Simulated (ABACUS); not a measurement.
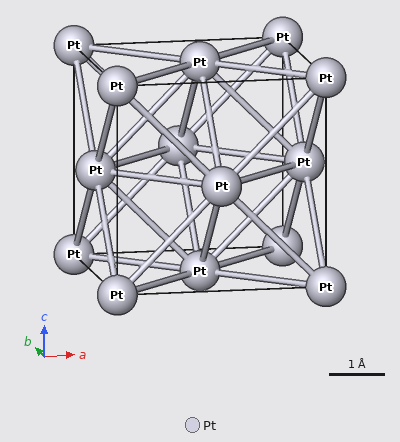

**Figure 1.** The structure as given in the input (ball-and-stick view of the cell 4 times as large as that of the calculation, set on its symmetry axes, seen slightly off an axis). Near neighbours in the crystal (not all of them lie inside the picture): Pt has 12 Pt at 2.77 Å.

# Band-structure run, with input and output: Pt

Pt (Fm-3m, 1 atom in the cell), computed with Kohn-Sham DFT of a periodic cell, HCTH407, SPMS ONCV 1.0 PBE, no spin polarisation (ABACUS 3.10.1).

The structure derives from an entry of the Crystallography Open Database. It belongs to a series of runs on one base structure; here: bands on the converged density.

## Log
```
ABACUS v3.10.1

               Atomic-orbital Based Ab-initio Computation at UStc

 ------------------------------------------------------------------------------------

 READING GENERAL INFORMATION
                           global_out_dir = OUT.Pt/
                           global_in_card = INPUT
                               pseudo_dir = ./
                              orbital_dir =
                                    DSIZE = 4
                                    GSIZE = 1

 READING UNITCELL INFORMATION
                                    ntype = 1
                  lattice constant (Bohr) = 1.88973
              lattice constant (Angstrom) = 1

 READING ATOM TYPE 1
                               atom label = Pt
                      L=0, number of zeta = 1
                      L=1, number of zeta = 1
                      L=2, number of zeta = 1
             number of atom for this type = 1

                        TOTAL ATOM NUMBER = 1
DIRECT COORDINATES
    atom                   x                   y                   z     mag                  vx                  vy                  vz
taud_Pt1            0.0000000000        0.0000000000        0.0000000000  0.0000        0.0000000000        0.0000000000        0.0000000000

                          Volume (Bohr^3) = 101.764
                             Volume (A^3) = 15.0798

 Lattice vectors: (Cartesian coordinate: in unit of a_0)
             +2.77313                  +0                  +0
             +1.38657             +2.4016                  +0
             +1.38657           +0.800534            +2.26425
 Reciprocal vectors: (Cartesian coordinate: in unit of 2 pi/a_0)
            +0.360603           -0.208194           -0.147216
                   -0           +0.416389           -0.147216
                   +0                  -0           +0.441647
 The esolver type has been set to : ksdft_pw

                PAO radial cut off (Bohr) = 10

 Read in pseudopotential file is 78_Pt_18_2.2_2.4_pbe_n_v1.0.upf
                     pseudopotential type = NC
          exchange-correlation functional = PBE
                 nonlocal core correction = 1
                        valence electrons = 18
                                     lmax = 3
                           number of zeta = 4
                     number of projectors = 8
                           L of projector = 0
                           L of projector = 0
                           L of projector = 1
                           L of projector = 1
                           L of projector = 2
                           L of projector = 2
                           L of projector = 3
                           L of projector = 3
 XC functional updated to : GGA_XC_HCTH_407
          exchange-correlation functional = GGA_XC_HCTH_407
     initial pseudo atomic orbital number = 10

 SETUP THE ELECTRONS NUMBER
            electron number of element Pt = 18
      total electron number of element Pt = 18
            AUTOSET number of electrons:  = 18
                           occupied bands = 9
                                   NBANDS = 19
                                   NLOCAL = 9

%%%%%%%%%%%%%%%%%%%%%%%%%%%%%%%%%%%%%%%%%%%%%%%%%%%%%%%%%%%%%%%%%%%%%%%%%%%%%%%%%%%%%%%%%%%%%%%%%%%%%%%%%%
 Warning: the number of valence electrons in pseudopotential > 10 for Pt: [Xe] 4f14 5d9 6s1
 Pseudopotentials with additional electrons can yield (more) accurate outcomes, but may be less efficient.
 If you're confident that your chosen pseudopotential is appropriate, you can safely ignore this warning.
%%%%%%%%%%%%%%%%%%%%%%%%%%%%%%%%%%%%%%%%%%%%%%%%%%%%%%%%%%%%%%%%%%%%%%%%%%%%%%%%%%%%%%%%%%%%%%%%%%%%%%%%%%

 SETUP THE PLANE WAVE BASIS
 energy cutoff for charge/potential (unit:Ry) = 336
            fft grid for charge/potential = [ 32, 32, 32 ]
                        fft grid division = [ 1, 1, 1 ]
        big fft grid for charge/potential = [ 32, 32, 32 ]
                                     nbxx = 32768
                                     nrxx = 32768

 SETUP PLANE WAVES FOR CHARGE/POTENTIAL
                    number of plane waves = 10657
                         number of sticks = 649

 PARALLEL PW FOR CHARGE/POTENTIAL
     PROC   COLUMNS(POT)             PW
        1            649          10657
 --------------- sum -------------------
        1            649          10657
                            number of |g| = 158
                                  max |g| = 30.3631
                                  min |g| = 0

----------- Double Check Mixing Parameters Begin ------------
mixing_type: broyden
mixing_beta: 0.7
mixing_gg0: 1
mixing_gg0_min: 0.1
mixing_ndim: 8
----------- Double Check Mixing Parameters End ------------

 SETUP K-POINTS
                                    nspin = 1
                                   nkstot = 102
K-POINTS DIRECT COORDINATES
 KPOINTS    DIRECT_X    DIRECT_Y    DIRECT_Z  WEIGHT
       1  0.00000000  0.00000000  0.00000000  1.0000
       2  0.05000000  0.00000000  0.05000000  1.0000
       3  0.10000000  0.00000000  0.10000000  1.0000
       4  0.15000000  0.00000000  0.15000000  1.0000
       5  0.20000000  0.00000000  0.20000000  1.0000
       6  0.25000000  0.00000000  0.25000000  1.0000
       7  0.30000000  0.00000000  0.30000000  1.0000
       8  0.35000000  0.00000000  0.35000000  1.0000
       9  0.40000000  0.00000000  0.40000000  1.0000
      10  0.45000000  0.00000000  0.45000000  1.0000
      11  0.50000000  0.00000000  0.50000000  1.0000
      12  0.50000000  0.02500000  0.52500000  1.0000
      13  0.50000000  0.05000000  0.55000000  1.0000
      14  0.50000000  0.07500000  0.57500000  1.0000
      15  0.50000000  0.10000000  0.60000000  1.0000
      16  0.50000000  0.12500000  0.62500000  1.0000
      17  0.50000000  0.15000000  0.65000000  1.0000
      18  0.50000000  0.17500000  0.67500000  1.0000
      19  0.50000000  0.20000000  0.70000000  1.0000
      20  0.50000000  0.22500000  0.72500000  1.0000
      21  0.50000000  0.25000000  0.75000000  1.0000
      22  0.48750000  0.26250000  0.75000000  1.0000
      23  0.47500000  0.27500000  0.75000000  1.0000
      24  0.46250000  0.28750000  0.75000000  1.0000
      25  0.45000000  0.30000000  0.75000000  1.0000
      26  0.43750000  0.31250000  0.75000000  1.0000
      27  0.42500000  0.32500000  0.75000000  1.0000
      28  0.41250000  0.33750000  0.75000000  1.0000
      29  0.40000000  0.35000000  0.75000000  1.0000
      30  0.38750000  0.36250000  0.75000000  1.0000
[... 72 further k points ...]

           k-point number in this process = 26
       minimum distributed K point number = 25

[... K-POINTS CARTESIAN COORDINATES: 26 rows ...]

[... K-POINTS DIRECT COORDINATES: 26 rows ...]

 SETUP PLANE WAVES FOR WAVE FUNCTIONS
     energy cutoff for wavefunc (unit:Ry) = 84
              fft grid for wave functions = [ 32, 32, 32 ]
                    number of plane waves = 1807
                         number of sticks = 199

 PARALLEL PW FOR WAVE FUNCTIONS
     PROC   COLUMNS(POT)             PW
        1            199           1807
 --------------- sum -------------------
        1            199           1807

 SETUP NONLOCAL PSEUDOPOTENTIALS IN PLANE WAVE BASIS
 Pt non-local projectors:
 projector 1 L=0
 projector 2 L=0
 projector 3 L=1
 projector 4 L=1
 projector 5 L=2
 projector 6 L=2
 projector 7 L=3
 projector 8 L=3
      TOTAL NUMBER OF NONLOCAL PROJECTORS = 32

 Init Non-Local PseudoPotential table :
 Init Non-Local-Pseudopotential done.

                                     npwx = 1363

 Make real space PAO into reciprocal space.
       max mesh points in Pseudopotential = 1001
     dq(describe PAO in reciprocal space) = 0.01
                                    max q = 1104

 number of pseudo atomic orbitals for Pt is 4
WARNING: norm of atomic wavefunction # 3 of atomic type Pt is 0.999998, renormalized
WARNING: norm of atomic wavefunction # 4 of atomic type Pt is 0.999941, renormalized

 -------------------------------------------
 NONSELF-CONSISTENT
 -------------------------------------------
                                 init_chg = file
 try to read charge from file
 Read in the charge density: OUT.Pt//Pt-CHARGE-DENSITY.restart

 PW ALGORITHM --------------- ION=   1  ELEC=   1--------------------------------
 k(1/102) Iter steps (avg)=14 threshold=1e-07
 k(2/102) Iter steps (avg)=12 threshold=1e-07
 k(3/102) Iter steps (avg)=12 threshold=1e-07
 k(4/102) Iter steps (avg)=12 threshold=1e-07
 k(5/102) Iter steps (avg)=13 threshold=1e-07
 k(6/102) Iter steps (avg)=14 threshold=1e-07
 k(7/102) Iter steps (avg)=14 threshold=1e-07
 k(8/102) Iter steps (avg)=14 threshold=1e-07
 k(9/102) Iter steps (avg)=15 threshold=1e-07
 k(10/102) Iter steps (avg)=17 threshold=1e-07
 k(11/102) Iter steps (avg)=20 threshold=1e-07
 k(12/102) Iter steps (avg)=16 threshold=1e-07
 k(13/102) Iter steps (avg)=18 threshold=1e-07
 k(14/102) Iter steps (avg)=20 threshold=1e-07
 k(15/102) Iter steps (avg)=21 threshold=1e-07
 k(16/102) Iter steps (avg)=20 threshold=1e-07
 k(17/102) Iter steps (avg)=21 threshold=1e-07
 k(18/102) Iter steps (avg)=19 threshold=1e-07
 k(19/102) Iter steps (avg)=18 threshold=1e-07
 k(20/102) Iter steps (avg)=17 threshold=1e-07
 k(21/102) Iter steps (avg)=19 threshold=1e-07
 k(22/102) Iter steps (avg)=17 threshold=1e-07
 k(23/102) Iter steps (avg)=19 threshold=1e-07
 k(24/102) Iter steps (avg)=16 threshold=1e-07
 k(25/102) Iter steps (avg)=15 threshold=1e-07
 k(26/102) Iter steps (avg)=19 threshold=1e-07
[... levels at 26 k points of this process ...]

 Density error is 0.00000000000
                          Error Threshold = 1.00000000000e-07
----------------------------------------------------------
     Energy           Rydberg                 eV
----------------------------------------------------------
 E_KohnSham     -260.1990844807      -3540.1901633206
 E_KS(sigma->0) -260.1985957511      -3540.1835138131
 E_Harris       -260.1990844807      -3540.1901633206
 E_band         -9.9330532988        -135.1461234014
 E_one_elec     -51.5128606118       -700.8684246006
 E_Hartree      38.5886394279        525.0253742864
 E_xc           -46.8326937099       -637.1914871440
 E_Ewald        -200.4411921275      -2727.1423268474
 E_entropy(-TS) -0.0009774592        -0.0132990150
 E_descf        0.0000000000         0.0000000000
 E_exx          0.0000000000         0.0000000000
 E_Fermi        1.7177553114         23.3712600049
----------------------------------------------------------

 charge density convergence is achieved
 final etot is -3540.1901633 eV
 EFERMI = 23.371260005 eV

 STATE ENERGY(eV) AND OCCUPATIONS    NSPIN == 1
 1/26 kpoint (Cartesian) = 0.0000 0.0000 0.0000 (1363 pws)
       1       -75.8321      0.0196078
       2       -29.7650      0.0196078
       3       -29.7650      0.0196078
       4       -29.7650      0.0196078
       5        13.0643      0.0196078
       6        19.3476      0.0196078
       7        19.3476      0.0196078
       8        19.3476      0.0196078
       9        21.4354      0.0196078
      10        21.4354      0.0196078
      11        37.6629        0.00000
      12        42.8600        0.00000
      13        42.8600        0.00000
      14        42.8600        0.00000
      15        47.8432        0.00000
      16        55.0212        0.00000
      17        55.0212        0.00000
      18        55.0212        0.00000
      19        57.7674        0.00000

 2/26 kpoint (Cartesian) = 0.018030 -0.010410 0.014722 (1343 pws)
       1       -75.8310      0.0196078
       2       -29.7761      0.0196078
       3       -29.7693      0.0196078
       4       -29.7693      0.0196078
       5        13.1993      0.0196078
       6        19.2582      0.0196078
       7        19.4160      0.0196078
       8        19.4160      0.0196078
       9        21.3384      0.0196078
      10        21.4702      0.0196078
      11        37.8710        0.00000
      12        42.4073        0.00000
      13        42.8881        0.00000
      14        42.8881        0.00000
      15        48.7360        0.00000
      16        53.6708        0.00000
      17        53.6708        0.00000
      18        55.0863        0.00000
      19        56.3782        0.00000

 3/26 kpoint (Cartesian) = 0.036060 -0.020819 0.029443 (1323 pws)
       1       -75.8280      0.0196078
       2       -29.8082      0.0196078
       3       -29.7816      0.0196078
       4       -29.7816      0.0196078
       5        13.5957      0.0196078
       6        19.0073      0.0196078
       7        19.6197      0.0196078
       8        19.6197      0.0196078
       9        21.0667      0.0196078
      10        21.5720      0.0196078
      11        38.4718        0.00000
      12        41.6164        0.00000
      13        42.8978        0.00000
      14        42.8978        0.00000
      15        50.8110        0.00000
      16        51.7395        0.00000
      17        51.7395        0.00000
      18        53.5634        0.00000
      19        55.2836        0.00000

 4/26 kpoint (Cartesian) = 0.054090 -0.031229 0.044165 (1319 pws)
       1       -75.8233      0.0196078
       2       -29.8577      0.0196078
       3       -29.8007      0.0196078
       4       -29.8007      0.0196078
       5        14.2230      0.0196078
       6        18.6389      0.0196078
       7        19.9540      0.0196078
       8        19.9540      0.0196078
       9        20.6814      0.0196078
      10        21.7337      0.0196078
      11        39.4009        0.00000
      12        41.0033        0.00000
      13        42.6409        0.00000
      14        42.6409        0.00000
      15        50.3079        0.00000
      16        50.3079        0.00000
      17        50.3316        0.00000
      18        53.5718        0.00000
      19        55.6197        0.00000

 5/26 kpoint (Cartesian) = 0.072121 -0.041639 0.058886 (1319 pws)
       1       -75.8173      0.0196078
       2       -29.9193      0.0196078
       3       -29.8248      0.0196078
       4       -29.8248      0.0196078
       5        15.0106      0.0196078
       6        18.2077      0.0196078
       7        20.2975      0.0196078
       8        20.4094      0.0196078
       9        20.4094      0.0196078
      10        21.9430      0.0196078
      11        40.5676        0.00000
      12        40.6765        0.00000
      13        41.8041        0.00000
      14        41.8041        0.00000
      15        47.1692        0.00000
      16        49.8348        0.00000
      17        49.8348        0.00000
      18        56.1065        0.00000
      19        56.5889        0.00000

 6/26 kpoint (Cartesian) = 0.090151 -0.052049 0.073608 (1331 pws)
       1       -75.8107      0.0196078
       2       -29.9866      0.0196078
       3       -29.8515      0.0196078
       4       -29.8515      0.0196078
       5        15.7987      0.0196078
       6        17.7655      0.0196078
       7        20.1220      0.0196078
       8        20.9695      0.0196078
       9        20.9695      0.0196078
      10        22.1828      0.0196078
      11        40.4165        0.00000
      12        40.4165        0.00000
      13        40.5234        0.00000
      14        41.8641        0.00000
      15        44.2000        0.00000
      16        50.3558        0.00000
      17        50.3558        0.00000
      18        56.3384        0.00000
      19        56.7629        0.00000

[... levels at 20 further k points ...]

 --------------------------------------------
 !FINAL_ETOT_IS -3540.190163320567 eV
 --------------------------------------------

 Output bands in file: OUT.Pt/BANDS_1.dat
```

## Standard output
```
ABACUS v3.10.1

               Atomic-orbital Based Ab-initio Computation at UStc

 dft_functional readin is: GGA_XC_HCTH_407
 dft_functional in pseudopot file is: PBE
 Please make sure this is what you need

%%%%%%%%%%%%%%%%%%%%%%%%%%%%%%%%%%%%%%%%%%%%%%%%%%%%%%%%%%%%%%%%%%%%%%%%%%%%%%%%%%%%%%%%%%%%%%%%%%%%%%%%%
 Warning: the number of valence electrons in pseudopotential > 10 for Pt: [Xe] 4f14 5d9 6s1
 Pseudopotentials with additional electrons can yield (more) accurate outcomes, but may be less efficient.
 If you're confident that your chosen pseudopotential is appropriate, you can safely ignore this warning.
%%%%%%%%%%%%%%%%%%%%%%%%%%%%%%%%%%%%%%%%%%%%%%%%%%%%%%%%%%%%%%%%%%%%%%%%%%%%%%%%%%%%%%%%%%%%%%%%%%%%%%%%%

 UNIFORM GRID DIM        : 32 * 32 * 32
 UNIFORM GRID DIM(BIG)   : 32 * 32 * 32
func,idGGA_XC_HCTH_407 164
 ---------------------------------------------------------
 ---------------------------------------------------------
 SPIN    KPOINTS         PROCESSORS  THREADS
 1       102             4           4
 ---------------------------------------------------------
 Use plane wave basis
 ---------------------------------------------------------
 ELEMENT NATOM       XC
 Pt      1
 ---------------------------------------------------------
 Initial plane wave basis and FFT box
 ---------------------------------------------------------
 -------------------------------------------
 NONSELF-CONSISTENT :
 -------------------------------------------
 START CHARGE      : file
 ITER       ETOT/eV          EDIFF/eV         DRHO     TIME/s
 DA1     -3.54019016e+03   0.00000000e+00   0.0000e+00   1.61
```

This output came from the following input.

## Input
```
INPUT_PARAMETERS
suffix              Pt
calculation         nscf
basis_type          pw
pseudo_dir          ./
symmetry            -1
dft_functional      GGA_XC_HCTH_407
ecutwfc             84.0
pseudo_rcut         10
nspin               1
nbands              19
ks_solver           dav
smearing_method     fd
smearing_sigma      0.00367493
scf_thr             1e-08
scf_nmax            100
mixing_type         broyden
mixing_beta         0.7
init_chg            file
pw_diag_thr         1e-07
out_band            1
kpar                4
```

## File STRU
```
ATOMIC_SPECIES
Pt 195.0840 78_Pt_18_2.2_2.4_pbe_n_v1.0.upf

LATTICE_CONSTANT
1.8897261246

LATTICE_VECTORS
2.7731313700 0.0000000000 0.0000000000
1.3865656850 2.4016022145 0.0000000000
1.3865656850 0.8005340715 2.2642522821

ATOMIC_POSITIONS
Direct

Pt
0.0
1
0.0000000000 0.0000000000 0.0000000000 1 1 1
```

## File KPT
```
K_POINTS
12
Line
0.00000000 0.00000000 0.00000000 10 // G
0.50000000 0.00000000 0.50000000 10 // X
0.50000000 0.25000000 0.75000000 10 // W
0.37500000 0.37500000 0.75000000 10 // K
0.00000000 0.00000000 0.00000000 10 // G
0.50000000 0.50000000 0.50000000 10 // L
0.62500000 0.25000000 0.62500000 10 // U
0.50000000 0.25000000 0.75000000 10 // W
0.50000000 0.50000000 0.50000000 10 // L
0.37500000 0.37500000 0.75000000 1 // K
0.62500000 0.25000000 0.62500000 10 // U
0.50000000 0.00000000 0.50000000 1 // X
```

Launch command:
```bash
OMP_NUM_THREADS=1 mpirun -np 4 abacus > log
```

## Key numbers

```csv
quantity,value
outcome,converged
space group (tolerance 0.01 Å),Fm-3m (225)
electrons treated,18
Fermi energy of the self-consistent step,23.056 eV
hardware,"4 threads of AMD EPYC (Zen 5), 16 GiB of memory available, shared host"
wall time,1.9 s (CPU time 7.3 s)
peak memory,0.36 GiB
```

## Remarks

Spin–orbit coupling is left out, which matters for Pt.
